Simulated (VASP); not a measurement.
# MgTe: infrared lines

MgTe (space group F4̄3m, No. 216), with a = 6.367 Å. Zone-centre modes computed with LDA in VASP, at the computed lattice constants. Each line is drawn with a width of 6 cm⁻¹, chosen for the plot; the lines are those of transverse modes, and the longitudinal ones of polar modes lie higher.

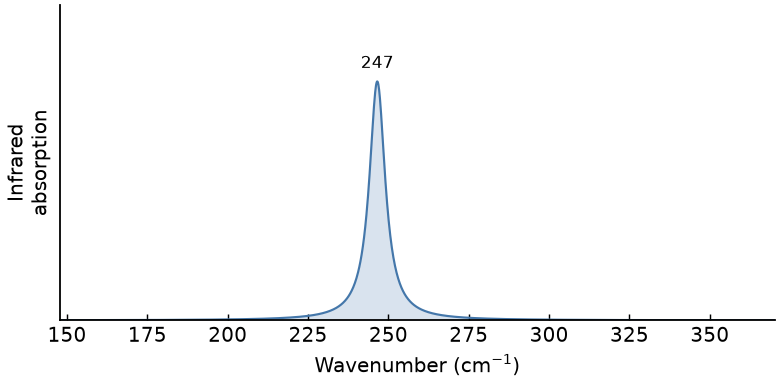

With two atoms in the primitive cell there are 3 optical modes. The two transverse ones lie at 246.5 cm⁻¹; the longitudinal one is lifted by its electric field.

This is not the usual form of MgTe, which has the space group P6₃mc.

The run (VASP, DFPT phonons and dielectric response, LDA, MgTe, 2 atoms, k-mesh 12×12×12, cutoff 500 eV) took 2.9 min on 4 MPI ranks of Intel Xeon Platinum 8488C (Sapphire Rapids), shared host.
